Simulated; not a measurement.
**C2H3FInN (charge +4): single-point calculation**

System: C2H3FInN, charge +4.
Method: UKS wPBEh/def2-SVP.

Some settings of this run were made unusual or wrong on purpose. The geometry comes from this level: PBE0-D4/def2-TZVP. Figures and captions count atoms from 1; the log counts them from 0 in places.

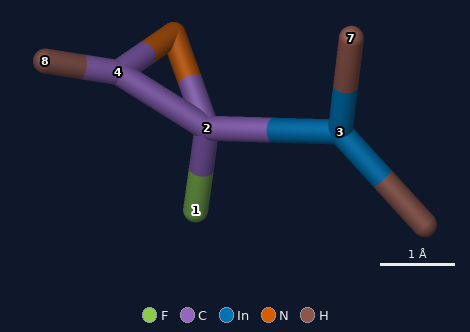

Figure 1. The structure as given in the input (stick view, seen at a tilt; atoms are numbered from 1 in the order of the input). Sticks mark near contacts.

Input file:
```yaml
crystal:
  periodic: [false, false, false]
  atoms:
    - {symbol: F, position_ang: [0.141963, -1.529951, -1.139798]}
    - {symbol: C, position_ang: [-0.188114, -0.363353, -0.465062]}
    - {symbol: In, position_ang: [1.371673, 0.342989, 0.857672]}
    - {symbol: C, position_ang: [-1.590698, -0.066274, -0.471290]}
    - {symbol: N, position_ang: [-0.963792, 0.592228, -1.334176]}
    - {symbol: H, position_ang: [2.894263, -0.446149, 0.864078]}
    - {symbol: H, position_ang: [0.945698, 1.695930, 1.833519]}
    - {symbol: H, position_ang: [-2.610984, -0.225411, -0.144953]}
basis:
  gaussian: {orbitals: def2-SVP, point_charges: [{charge: -1.00, position_ang: [6.472, 0.153, 0.169]}]}
total_charge: 4
magnetization: {spin_polarized: true, initial_magnetization: 0}
hamiltonian: {xc: {name: wPBEh}}
output: {forces: true}
```

Hardware: 4 threads of Arm Neoverse V2, 23 GiB of memory available, shared host.

Launched with:
```bash
dft run in.yaml --threads 4 --pin off --events-out ev --progress --plain --max-ram 10444MiB
```

What the program printed:
```
Functional definition: wPBEh
  name "wPBEh"
  cite "Heyd, Scuseria & Ernzerhof, J. Chem. Phys. 118, 8207 (2003) doi:10.1063/1.1564060"
  cite "Krukau, Vydrov, Izmaylov & Scuseria, J. Chem. Phys. 125, 224106 (2006) doi:10.1063/1.2404663"
  cite "Heyd & Scuseria, J. Chem. Phys. 120, 7274 (2004) doi:10.1063/1.1668634"
  cite "Ernzerhof & Perdew, J. Chem. Phys. 109, 3313 (1998) doi:10.1063/1.476928"
  cite "Perdew, Burke & Ernzerhof, Phys. Rev. Lett. 77, 3865 (1996) doi:10.1103/PhysRevLett.77.3865"
  parent pbe
  parameter a = 0.25
  parameter omega = 0.11/bohr
  exchange = wpbe_x - a*pbe_x_sr(omega) + a*exact_x_sr(omega)
  correlation = pbe_c
1052 factors; integrals over basis functions are off by at most 1.3e-3 eV
89 factors; integrals over basis functions are off by at most 3.3e-7 eV
mean field evaluation 1: about -11346.8935 eV, gradient 1.1e2 eV
mean field evaluation 2: about -10370.3021 eV, gradient 2.7e2 eV
mean field evaluation 4: about -11366.1495 eV, gradient 7.6e1 eV
mean field evaluation 8: about -11411.1420 eV, gradient 2.7e1 eV
mean field evaluation 16: about -11421.5531 eV, gradient 4.9e-1 eV
mean field evaluation 32: about -11409.7550 eV, gradient 5.5e1 eV
mean field evaluation 64: about -11422.5857 eV, gradient 2.0e-5 eV
mean field evaluation 96: about -11422.6712 eV, gradient 1.0e-3 eV
mean field evaluation 128: about -11422.1339 eV, gradient 3.8e0 eV
mean field -11422.67117942 eV, -419.7754232790 hartree, gradient 2.1e-5 eV, S^2 1.351526; 12 other end points of the search recorded, 0 dependent functions left out
the calculation of the forces begins
reference -11422.67121601 eV, -419.7754246239 hartree; 24, 24 occupied and 73, 73 virtual orbitals, 1052 factors
Total energy: -11422.67121601 eV, -419.7754246239 hartree
Atom 0 at     0.141963    -1.529951    -1.139798 Å, force    -0.445780     3.704884     2.769138 eV/Å
Atom 1 at    -0.188114    -0.363353    -0.465062 Å, force     3.800304    -5.902628    -5.947555 eV/Å
Atom 2 at     1.371673     0.342989     0.857672 Å, force     0.427093     0.032562    -0.013154 eV/Å
Atom 3 at    -1.590698    -0.066274    -0.471290 Å, force    -4.237395     4.024950    -3.021133 eV/Å
Atom 4 at    -0.963792     0.592228    -1.334176 Å, force     0.019136    -1.821300     2.112716 eV/Å
Atom 5 at     2.894263    -0.446149     0.864078 Å, force     4.552541    -1.684699     0.151092 eV/Å
Atom 6 at     0.945698     1.695930     1.833519 Å, force    -0.261795     2.799959     2.300859 eV/Å
Atom 7 at    -2.610984    -0.225411    -0.144953 Å, force    -1.976865    -1.110232     1.435774 eV/Å
Dipole moment:    -0.700599     0.389278     0.311940 e Å
```

Outcome:

```json
{"quantity": "outcome", "value": "converged"}
{"quantity": "total energy", "value": "−11422.6712 eV"}
{"quantity": "⟨S²⟩", "value": "1.352"}
{"quantity": "SCF solution under orbital rotations", "value": "stable"}
{"quantity": "largest force (length of the vector)", "value": "9.201 eV/Å"}
{"quantity": "wall time", "value": "14 s (CPU time 52 s)"}
{"quantity": "peak memory", "value": "0.43 GiB"}
```

A setting was made wrong on purpose: charge. The program still converged, but the numbers can't be taken as results for the intended system. ⟨S²⟩ is 1.35 against 0.00 for a pure state: the solution is spin-contaminated.
